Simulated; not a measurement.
# Al3GaN4: a line through an energy map

Aim: follow the energy of Al3GaN4 (P-43m, No. 215; 8 atoms in the cell) along one coordinate, volume per atom, with the other held at c/a of the conventional cell = 0.941.

Computed with an electronic-structure code (DFT PBE, scalar-relativistic, plane waves, PAW, unless a step's input says otherwise).

16 further runs of the same task are left out: 16 set aside as unsound or not needed.

## Step 1: The structure to begin with

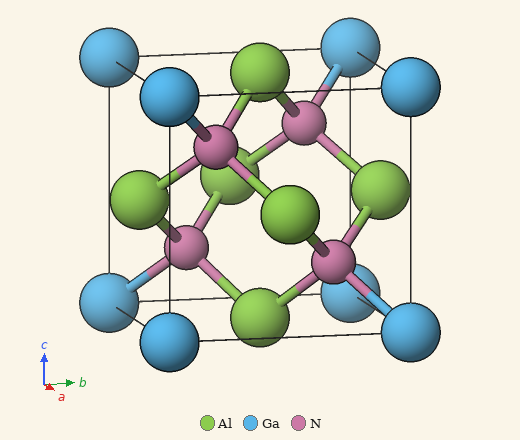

Start, viewed slightly off an axis; aluminium green, gallium blue, nitrogen pink. Atoms on the faces are drawn again on the opposite ones.

As a file:

```
Al Ga N
1.0
     4.43859    0.00000    0.00000
     0.00000    4.43859    0.00000
     0.00000    0.00000    4.43859
Al Ga N
3 1 4
Direct
  0.50000 0.50000 0.00000
  0.50000 0.00000 0.50000
  0.00000 0.50000 0.50000
  0.00000 0.00000 0.00000
  0.74405 0.74405 0.25595
  0.74405 0.25595 0.74405
  0.25595 0.74405 0.74405
  0.25595 0.25595 0.25595
```

It goes back to an entry of the Materials Project, which need not be the stable form.

It is the result of an earlier relaxation at this level (volume 10.93 Å³/atom; gap on the mesh: 3.31 eV).

## Step 2: Plan of the line

The energy is mapped over volume and the cell's shape.

- volume per atom: 7 values from 9.18 to 12.68 Å³
- c/a of the conventional cell: 7 values from 0.834 to 1.200

Nothing else is relaxed (fractional coordinates fixed). Energies count from the relaxed crystal. Points are written as (first, second).

## Step 3: The run at (9.18 Å³, 0.941)

input.yaml

```yaml
crystal:
  lattice:
    - [4.2736324403, 0.0, 0.0]
    - [0.0, 4.2736324403, 0.0]
    - [0.0, 0.0, 4.0219154896]
  atoms:
    - { symbol: Al, position: [0.5, 0.5, 0.0] }
    - { symbol: Al, position: [0.5, 0.0, 0.5] }
    - { symbol: Al, position: [0.0, 0.5, 0.5] }
    - { symbol: Ga, position: [0.0, 0.0, 0.0] }
    - { symbol: "N", position: [0.7440500565, 0.7440500565, 0.2559499435] }
    - { symbol: "N", position: [0.7440500565, 0.2559499435, 0.7440500565] }
    - { symbol: "N", position: [0.2559499435, 0.7440500565, 0.7440500565] }
    - { symbol: "N", position: [0.2559499435, 0.2559499435, 0.2559499435] }
basis:
  ecutwfc: 520.0
kpoints:
  mp_grid: { grid: [6, 6, 6] }
hamiltonian:
  xc: pbe
scf:
  occupations: { method: gaussian, width: 0.05 }
output:
  forces: true
  stress: true
  eigenvalues: true
```

Run with:

```
$ dft run input.yaml --threads 2 --pin off --max-ram 4096MiB --backend cpu --events-out ev --progress --plain --runs-dir out
```

Output, cut to the lines that bear on the results:

```text
Warning: RAYON_NUM_THREADS=2 ignored (pool sized by the plan → 2); use --threads N
[...]
Pseudopotentials: kind: paw
Pseudopotential: Al, paw, valence charge 3, recommended cutoff 420 eV (normal), Al.paw
Pseudopotential: Ga, paw, valence charge 13, recommended cutoff 420 eV (normal), Ga.paw
Pseudopotential: N, paw, valence charge 5, recommended cutoff 420 eV (normal), N.paw
Functional definition: PBE
[...]
Crystal: 8 atoms, lattice volume = 73.456 Å³
Basis set: ecut = 520 eV, 1975 PW (Γ), exchange–correlation on 64×64×60 points (8 copies of the dense FFT grid, shifted against one another)
Bands: 29, of which v1, the nominal top of the filled ones, is band 21 counted from 1 (20 counted from 0)
Symmetry: 8 space group operations
Space group: P-42m (ITA 111), of the structure as read, at distance tolerance 4.2e-5 Å
k-points: 40 of 216 (time reversal used)
[...]
SCF iter   1: F=—  HF=-6938.756219 eV  |F-HF|=—  |Δ(HF+E_count)|=         —  Δρ=1.84e-3  dr2=2.22e-3  ethr=1.77e-3  ⟨swp⟩=7.5  Hψ=6068  notcnv=0
[...]
SCF iter   6: F=-6938.755846 eV  HF=-6938.755846 eV  |F-HF|=2.35e-8  |Δ(HF+E_count)|=   3.07e-7  Δρ=9.46e-6  dr2=4.08e-8  ethr=2.38e-10  ⟨swp⟩=8.2  Hψ=4925  notcnv=0
[...]
SCF converged after 6 iterations
Free energy (F): -6938.755846 eV
[...]
E sigma→0 (E₀):  -6938.755846 eV
Fermi energy:    11.280031 eV
[...]
--- Forces (eV/Å), atoms counted from 1 ---
  atom   1  Al    -0.00000000     0.00000000     0.00000000
  atom   2  Al    -0.00000000     0.00000000     0.00000000
  atom   3  Al    -0.00000000     0.00000000     0.00000000
  atom   4  Ga    -0.00000000     0.00000000     0.00000000
  atom   5  N      0.01178401     0.01178401     0.11161836
  atom   6  N      0.01178401    -0.01178401    -0.11161836
  atom   7  N     -0.01178401     0.01178401    -0.11161836
  atom   8  N     -0.01178401    -0.01178401     0.11161836
[...]
--- Stress (GPa, compression-positive) ---
       44.367576       0.000000       0.000000
        0.000000      44.367576      -0.000000
        0.000000      -0.000000      48.831524
  P = ⅓ Tr σ = 45.8556 GPa (458.556 kbar)
--- Band table (eV; the first three rows and the last of 40) ---
  k-point 0: bands = ["-6.6787", "-4.3095", "-4.3095", "-4.2379", "-3.1406", "-3.1233", "-2.2904", "-2.2904", "-2.0160", "3.1140", "4.0510", "4.5234", "6.9476", "6.9476", "7.4906", "7.4906", "7.5086", "7.5267", "9.4445", "9.4445", "9.6776", "12.8825", "13.2336", "13.2336", "14.2806", [...]
[...]
```

Run time: 8.7 s. Hardware: 2 threads of Intel Xeon at 2.50GHz (Skylake/Cascade Lake), shared host; peak memory 0.4 GiB.

Energy on the map's scale: 225 meV/atom.

## Step 4: Variant: mp_grid.grid [8, 8, 8], mixing.algorithm msr1, mixing.beta 0.5, mixing.ndim 16

Changes to input.yaml since step 3:

```diff
@@ -17,3 +17,3 @@
 kpoints:
-  mp_grid: { grid: [6, 6, 6] }
+  mp_grid: { grid: [8, 8, 8] }
 hamiltonian:
@@ -22,5 +22,6 @@
   occupations: { method: gaussian, width: 0.05 }
+  mixing: { algorithm: msr1, beta: 0.5, ndim: 16 }
 output:
   forces: true
+  eigenvalues: true
   stress: true
-  eigenvalues: true
```

Run with:

```
$ dft run input.yaml --threads 2 --pin off --max-ram 4096MiB --backend cpu --events-out ev --progress --plain --runs-dir out
```

Output:

```text
Warning: RAYON_NUM_THREADS=2 ignored (pool sized by the plan → 2); use --threads N
Engine: dft, x86_64-unknown-linux-gnu
[... 5 set-up lines as earlier in the session ...]
  parameter kappa = 0.804
  parameter beta = 0.06672455060314922
  exchange = pbe_x(kappa = kappa, mu = beta*pi^2/3)
  correlation = pbe_c(beta = beta)
Crystal: 8 atoms, lattice volume = 73.456 Å³
Basis set: ecut = 520 eV, 1975 PW (Γ), exchange–correlation on 64×64×60 points (8 copies of the dense FFT grid, shifted against one another)
Bands: 29, of which v1, the nominal top of the filled ones, is band 21 counted from 1 (20 counted from 0)
[... 2 set-up lines as earlier in the session ...]
k-points: 75 of 512 (time reversal used)
Non-local potential: Al, projectors of the file, l = 0: 2, l = 1: 2, l = 2: 1
Non-local potential: Ga, projectors of the file, l = 0: 2, l = 1: 2, l = 2: 3, l = 3: 1
Non-local potential: N, projectors of the file, l = 0: 2, l = 1: 2, l = 2: 1
PAW form: soft (Blöchl's): semilocal exchange-correlation on the pseudo side does not see the compensation charge
PAW one-centre angular grid: Al, 110 points (default); XC on 64 Gauss nodes
PAW one-centre angular grid: Ga, 590 points (default); XC on 64 Gauss nodes
PAW one-centre angular grid: N, 110 points (default); XC on 64 Gauss nodes
Initial density: superposition of atomic densities (neutral atoms: chi_scale 0, normalization atom), corrected by the library's trained network
Initial wavefunctions: pseudopotential atomic-orbital guess
Functional: x = pbe(κ = 0.804, μ = 0.2195149727645171), c = pbe(β = 0.06672455060314922)
SCF iter   1: F=—  HF=-6938.756208 eV  |F-HF|=—  |Δ(HF+E_count)|=         —  Δρ=1.84e-3  dr2=2.22e-3  ethr=1.77e-3  ⟨swp⟩=7.5  Hψ=11358  notcnv=0
preconditioner: auto → none  [insulator: Δε(μ)=3.200 eV  Ē_g=15.891 eV  σ=0.050 eV  W_gap=1.00  n_scr=18 (ndim 16)  ℏωp=28.1 eV  f_vac=0.000  D(μ)=0.00/eV (n_scr^D=0)  ε∞_Penn≈4.1]
SCF iter   2: F=—  HF=-6938.755775 eV  |F-HF|=—  |Δ(HF+E_count)|=   4.33e-4  Δρ=9.16e-4  dr2=2.92e-4  ethr=5.28e-6  ⟨swp⟩=2.0  Hψ=4066  notcnv=0  defer=11
SCF iter   3: F=—  HF=-6938.755822 eV  |F-HF|=—  |Δ(HF+E_count)|=   4.75e-5  Δρ=3.81e-4  dr2=5.18e-5  ethr=6.94e-7  ⟨swp⟩=2.0  Hψ=3348  notcnv=0  defer=4
automatic band count: iteration 3 solves 28 bands in place of 29: the levels show a gap, and the empty bands left out lie too high to hold charge; the band table lists the bands solved (type scf.n_extra_bands for more)
SCF iter   4: F=—  HF=-6938.755852 eV  |F-HF|=—  |Δ(HF+E_count)|=   2.93e-5  Δρ=1.11e-4  dr2=3.26e-6  ethr=1.23e-7  ⟨swp⟩=2.0  Hψ=3358  notcnv=0  defer=4
SCF iter   5: F=—  HF=-6938.755854 eV  |F-HF|=—  |Δ(HF+E_count)|=   2.81e-6  Δρ=3.26e-5  dr2=2.84e-7  ethr=7.75e-9  ⟨swp⟩=2.0  Hψ=3422  notcnv=0  defer=4
SCF iter   6: F=-6938.755855 eV  HF=-6938.755855 eV  |F-HF|=4.62e-9  |Δ(HF+E_count)|=   3.67e-7  Δρ=3.97e-6  dr2=1.23e-8  ethr=2.38e-10  ⟨swp⟩=8.1  Hψ=9367  notcnv=0
SCF 1 converged in 6 iterations: F = -6938.755855 eV  dr2 = 1.23e-8
SCF converged after 6 iterations
Free energy (F): -6938.755855 eV
Harris-Foulkes:  -6938.755855 eV  (|F-HF|=4.62e-9)
Internal energy: -6938.755855 eV  (E = F + TS)
E sigma→0 (E₀):  -6938.755855 eV
Fermi energy:    11.279986 eV
--- Per-component energies (eV) ---
  E_band       = 95.791383
  E_kinetic    = 753.081432
  E_local      = -2921.026474  (includes V_loc(G=0)·N_el)
  E_nonlocal   = 647.220749
  E_hartree    = 1297.470540
  E_xc         = -442.653221
  E_vxc        = -468.846910  (∫ρ·V_xc dr)
  E_paw        = -3909.053800  (= ΣΔE_a)
  E_vpaw       = -509.579054  (= ΣTr[D̂ρ^β])
  E_aug_tail   = 0.000026  (compensation charges beyond the density's cutoff)
  E_ewald      = -2363.795109
  E_smearing   = -0.000000  (= −TS)
  E_closure    = 0.000000  (closes the sum)
  Σ components = -6938.755855   (vs F -6938.755855, Δ=0.00e0)
--- Forces (eV/Å), atoms counted from 1 ---
  atom   1  Al    -0.00000000     0.00000000     0.00000000
  atom   2  Al    -0.00000000     0.00000000     0.00000000
  atom   3  Al    -0.00000000     0.00000000     0.00000000
  atom   4  Ga    -0.00000000     0.00000000     0.00000000
  atom   5  N      0.01183754     0.01183754     0.11162996
  atom   6  N      0.01183754    -0.01183754    -0.11162996
  atom   7  N     -0.01183754     0.01183754    -0.11162996
  atom   8  N     -0.01183754    -0.01183754     0.11162996
  max |Σ_I F_I| component: 1.68e-16 eV/Å
--- Stress (GPa, compression-positive) ---
       44.366988       0.000000       0.000000
        0.000000      44.366988      -0.000000
        0.000000       0.000000      48.830950
  P = ⅓ Tr σ = 45.8550 GPa (458.550 kbar)
--- Band table (eV; the first three rows and the last of 75) ---
  k-point 0: bands = ["-6.6787", "-4.3097", "-4.3097", "-4.2381", "-3.1410", "-3.1236", "-2.2906", "-2.2906", "-2.0162", "3.1140", "4.0509", "4.5234", "6.9475", "6.9475", "7.4906", "7.4906", "7.5085", "7.5266", "9.4444", "9.4444", "9.6775", "12.8824", "13.2336", "13.2336", "14.2806", "17.3508", "19.0046", "19.3090"]
  k-point 1: bands = ["-6.5852", "-4.3152", "-4.3152", "-4.2917", "-3.1346", "-3.1213", "-2.2648", "-2.2648", "-2.1837", "3.2537", "4.1434", "4.6788", "7.0226", "7.0226", "7.2418", "7.2418", "7.2630", "7.3355", "9.3185", "9.3485", "9.3485", "13.1522", "13.6798", "13.6798", "14.7088", "17.5601", "19.2437", "19.5794"]
  k-point 2: bands = ["-6.3129", "-4.4801", "-4.3280", "-4.3280", "-3.1173", "-3.1158", "-2.5500", "-2.2017", "-2.2017", "3.6272", "4.4151", "5.0978", "6.6473", "6.7184", "6.7184", "6.8386", "7.2629", "7.2629", "8.5102", "9.0567", "9.0567", "13.9636", "14.7640", "14.7640", "15.5898", "18.0701", "19.8640", "20.2672"]
  k-point 74: bands = ["-4.8073", "-4.7836", "-4.7836", "-4.3026", "-3.0593", "-3.0530", "-2.4295", "-2.4295", "-2.3845", "2.1794", "2.8347", "2.8525", "2.8525", "8.4413", "8.6503", "8.7001", "8.7001", "9.1364", "9.1364", "9.1402", "9.4895", "16.3086", "17.6800", "17.6855", "17.6855", "19.9661", "20.1619", "20.1619"]
```

Run time: 16 s. Hardware: 2 threads of Intel Xeon at 2.50GHz (Skylake/Cascade Lake), shared host; peak memory 0.47 GiB.

| run | ending | energy change | pressure (GPa) | gap (eV) | force (eV/Å) | cycles | time |
| --- | --- | --- | --- | --- | --- | --- | --- |
| step 3 | converged | 0 | 45.9 | 3.20 | 0.11 | 6 | 8.7 s |
| variant | converged | 0.0 meV/atom | 45.9 | 3.20 | 0.11 | 6 | 16 s |

Changing the k-point mesh and mixing hardly moves the energy: 0.0 meV/atom. Cost: 16 s against 8.7 s.

## Step 5: The run at (9.77 Å³, 0.941)

Changes to input.yaml since step 3:

```diff
@@ -2,5 +2,5 @@
   lattice:
-    - [4.2736324403, 0.0, 0.0]
-    - [0.0, 4.2736324403, 0.0]
-    - [0.0, 0.0, 4.0219154896]
+    - [4.3622326139, 0.0, 0.0]
+    - [0.0, 4.3622326139, 0.0]
+    - [0.0, 0.0, 4.1052971129]
   atoms:
```

Run with:

```
$ dft run input.yaml --threads 2 --pin off --max-ram 4096MiB --backend cpu --events-out ev --progress --plain --runs-dir out
```

Output, cut to the lines that bear on the results:

```text
[...]
SCF converged after 6 iterations
Free energy (F): -6939.790693 eV
[...]
E sigma→0 (E₀):  -6939.790693 eV
Fermi energy:    10.470888 eV
[...]
--- Forces (eV/Å), atoms counted from 1 ---
  atom   1  Al     0.00000000     0.00000000     0.00000000
  atom   2  Al     0.00000000     0.00000000     0.00000000
  atom   3  Al     0.00000000     0.00000000     0.00000000
  atom   4  Ga    -0.00000000     0.00000000     0.00000000
  atom   5  N      0.02724604     0.02724604     0.08076750
  atom   6  N      0.02724604    -0.02724604    -0.08076750
  atom   7  N     -0.02724604     0.02724604    -0.08076750
  atom   8  N     -0.02724604    -0.02724604     0.08076750
[...]
--- Stress (GPa, compression-positive) ---
       24.320662       0.000000       0.000000
        0.000000      24.320662      -0.000000
        0.000000      -0.000000      29.802243
  P = ⅓ Tr σ = 26.1479 GPa (261.479 kbar)
--- Band table (eV; the first three rows and the last of 40) ---
  k-point 0: bands = ["-7.0386", "-4.9416", "-4.9416", "-4.8851", "-3.9454", "-3.9248", "-3.0870", "-3.0870", "-2.8284", "2.5841", "3.4390", "3.9046", "6.2715", "6.2715", "6.7927", "6.7927", "6.8033", "6.8122", "8.6506", "8.6506", "8.8826", "12.0592", "12.3828", "12.3828", "12.9491", [...]
[...]
```

Run time: 9.7 s. Hardware: 2 threads of Intel Xeon at 2.50GHz (Skylake/Cascade Lake), shared host; peak memory 0.41 GiB.

That is 95 meV/atom from the zero.

## Step 6: Point (10.35 Å³, 0.941)

Changes to input.yaml since step 5:

```diff
@@ -2,5 +2,5 @@
   lattice:
-    - [4.3622326139, 0.0, 0.0]
-    - [0.0, 4.3622326139, 0.0]
-    - [0.0, 0.0, 4.1052971129]
+    - [4.4473728914, 0.0, 0.0]
+    - [0.0, 4.4473728914, 0.0]
+    - [0.0, 0.0, 4.1854226281]
   atoms:
```

Run with:

```
$ dft run input.yaml --threads 2 --pin off --max-ram 4096MiB --backend cpu --events-out ev --progress --plain --runs-dir out
```

Output, cut to the lines that bear on the results:

```text
[...]
SCF converged after 6 iterations
Free energy (F): -6940.323839 eV
[...]
E sigma→0 (E₀):  -6940.323839 eV
Fermi energy:    9.746656 eV
[...]
--- Forces (eV/Å), atoms counted from 1 ---
  atom   1  Al    -0.00000000     0.00000000     0.00000000
  atom   2  Al    -0.00000000     0.00000000     0.00000000
  atom   3  Al    -0.00000000     0.00000000     0.00000000
  atom   4  Ga    -0.00000000     0.00000000     0.00000000
  atom   5  N      0.03183797     0.03183797     0.06263040
  atom   6  N      0.03183797    -0.03183797    -0.06263040
  atom   7  N     -0.03183797     0.03183797    -0.06263040
  atom   8  N     -0.03183797    -0.03183797     0.06263040
[...]
--- Stress (GPa, compression-positive) ---
        9.094482       0.000000       0.000000
        0.000000       9.094482      -0.000000
        0.000000       0.000000      15.286396
  P = ⅓ Tr σ = 11.1585 GPa (111.585 kbar)
--- Band table (eV; the first three rows and the last of 40) ---
  k-point 0: bands = ["-7.3584", "-5.5221", "-5.5221", "-5.4792", "-4.6855", "-4.6626", "-3.8002", "-3.8002", "-3.5550", "2.1093", "2.8976", "3.3553", "5.6714", "5.6714", "6.1724", "6.1724", "6.1772", "6.1774", "7.9421", "7.9421", "8.1722", "11.3211", "11.6199", "11.6199", "11.7517", [...]
[...]
```

It took 8.7 s on 2 threads of Intel Xeon at 2.50GHz (Skylake/Cascade Lake), shared host; peak memory 0.42 GiB.

That is 29 meV/atom from the zero.

## Step 7: Grid point (10.93 Å³, 0.941)

Changes to input.yaml since step 6:

```diff
@@ -2,5 +2,5 @@
   lattice:
-    - [4.4473728914, 0.0, 0.0]
-    - [0.0, 4.4473728914, 0.0]
-    - [0.0, 0.0, 4.1854226281]
+    - [4.5293166577, 0.0, 0.0]
+    - [0.0, 4.5293166577, 0.0]
+    - [0.0, 0.0, 4.2625399066]
   atoms:
```

Run with:

```
$ dft run input.yaml --threads 2 --pin off --max-ram 4096MiB --backend cpu --events-out ev --progress --plain --runs-dir out
```

Output, cut to the lines that bear on the results:

```text
Warning: RAYON_NUM_THREADS=2 ignored (pool sized by the plan → 2); use --threads N
[...]
[... 5 set-up lines as earlier in the session ...]
[...]
Crystal: 8 atoms, lattice volume = 87.445 Å³
Basis set: ecut = 520 eV, 2355 PW (Γ), exchange–correlation on 72×72×64 points (8 copies of the dense FFT grid, shifted against one another)
Bands: 29, of which v1, the nominal top of the filled ones, is band 21 counted from 1 (20 counted from 0)
[... 1 set-up line as earlier in the session ...]
Space group: P-42m (ITA 111), of the structure as read, at distance tolerance 4.4e-5 Å
k-points: 40 of 216 (time reversal used)
[...]
SCF converged after 6 iterations
Free energy (F): -6940.474700 eV
[...]
E sigma→0 (E₀):  -6940.474700 eV
Fermi energy:    9.094473 eV
[...]
--- Forces (eV/Å), atoms counted from 1 ---
  atom   1  Al    -0.00000000     0.00000000     0.00000000
  atom   2  Al    -0.00000000     0.00000000     0.00000000
  atom   3  Al    -0.00000000     0.00000000     0.00000000
  atom   4  Ga    -0.00000000     0.00000000     0.00000000
  atom   5  N      0.02920217     0.02920217     0.05327637
  atom   6  N      0.02920217    -0.02920217    -0.05327637
  atom   7  N     -0.02920217     0.02920217    -0.05327637
  atom   8  N     -0.02920217    -0.02920217     0.05327637
[...]
--- Stress (GPa, compression-positive) ---
       -2.498518       0.000000       0.000000
        0.000000      -2.498518      -0.000000
        0.000000      -0.000000       4.174065
  P = ⅓ Tr σ = -0.2743 GPa (-2.743 kbar)
--- Band table (eV; the first three rows and the last of 40) ---
[... band rows left out ...]
[...]
```

It took 9.2 s on 2 threads of Intel Xeon at 2.50GHz (Skylake/Cascade Lake), shared host; peak memory 0.43 GiB.

That is 10 meV/atom from the zero.

## Step 8: The same system, input altered

Changes to input.yaml since step 7:

```diff
@@ -17,3 +17,3 @@
 kpoints:
-  mp_grid: { grid: [6, 6, 6] }
+  mp_grid: { grid: [6, 5, 7] }
 hamiltonian:
@@ -22,5 +22,6 @@
   occupations: { method: gaussian, width: 0.05 }
+  max_iter: 60
 output:
   forces: true
+  eigenvalues: true
   stress: true
-  eigenvalues: true
```

Run with:

```
$ dft run input.yaml --threads 2 --pin off --max-ram 4096MiB --backend cpu --events-out ev --progress --plain --runs-dir out
```

Output, cut to the lines that bear on the results:

```text
Warning: crystal.symmetry: narrowed to the stabiliser of the k-point mesh — unitary ops 8 → 4; excluded 4 operations that carry a point of the 6×5×7 mesh (shift [0, 0, 0]) off the mesh (the run samples exactly the mesh kpoints.mp_grid names, as under crystal.symmetry.detect: false, and [...]
Warning: RAYON_NUM_THREADS=2 ignored (pool sized by the plan → 2); use --threads N
[...]
[... 5 set-up lines as earlier in the session ...]
[...]
Crystal: 8 atoms, lattice volume = 87.445 Å³
Basis set: ecut = 520 eV, 2355 PW (Γ), exchange–correlation on 72×72×64 points (8 copies of the dense FFT grid, shifted against one another)
Bands: 29, of which v1, the nominal top of the filled ones, is band 21 counted from 1 (20 counted from 0)
Symmetry: 4 space group operations
[...]
SCF iter   6: F=-6940.474691 eV  HF=-6940.474691 eV  |F-HF|=1.31e-8  |Δ(HF+E_count)|=   5.18e-9  Δρ=5.80e-6  dr2=1.42e-8  ethr=2.38e-10  ⟨swp⟩=8.0  Hψ=5844  notcnv=0
[...]
SCF converged after 6 iterations
Free energy (F): -6940.474691 eV
[...]
E sigma→0 (E₀):  -6940.474691 eV
Fermi energy:    9.094472 eV
[...]
--- Forces (eV/Å), atoms counted from 1 ---
  atom   1  Al    -0.00000000     0.00000000     0.00000000
  atom   2  Al    -0.00000000     0.00000000     0.00000000
  atom   3  Al    -0.00000000     0.00000000     0.00000000
  atom   4  Ga    -0.00000000     0.00000000     0.00000000
  atom   5  N      0.02920702     0.02916615     0.05323766
  atom   6  N      0.02920702    -0.02916615    -0.05323766
  atom   7  N     -0.02920702     0.02916615    -0.05323766
  atom   8  N     -0.02920702    -0.02916615     0.05323766
[...]
--- Stress (GPa, compression-positive) ---
       -2.498574       0.000000       0.000000
        0.000000      -2.498174      -0.000000
        0.000000      -0.000000       4.173886
  P = ⅓ Tr σ = -0.2743 GPa (-2.743 kbar)
--- Band table (eV; the first three rows and the last of 48) ---
[... band rows left out ...]
[...]
```

It took 11 s on 2 threads of Intel Xeon at 2.50GHz (Skylake/Cascade Lake), shared host; peak memory 0.44 GiB.

## Step 9: A look at that input

This run ends as converged, with warnings (symmetry narrowed by mesh). Its log warns: «crystal.symmetry: narrowed to the stabiliser of the k-point mesh — unitary ops 8 → 4; excluded 4 operations that carry a point of the 6×5×7 mesh (shift [0, 0 ...»

In the input, kpoints.mp_grid.grid is [6, 5, 7]. What could go wrong: uneven k-mesh. Here it did no harm, as the sound run's energy shows (within 1 meV an atom).

To undo it: set kpoints.mp_grid.grid to [6, 6, 6].

| run | ending | energy change | pressure (GPa) | gap (eV) | force (eV/Å) | cycles | time |
| --- | --- | --- | --- | --- | --- | --- | --- |
| step 7 | converged | 0 | -0.3 | 3.12 | 0.07 | 6 | 9.2 s |
| altered | converged | 0.0 meV/atom | -0.3 | 3.12 | 0.07 | 6 | 11 s |

Changing the k-point mesh hardly moves the energy: 0.0 meV/atom.

[end of part 1 of 2]
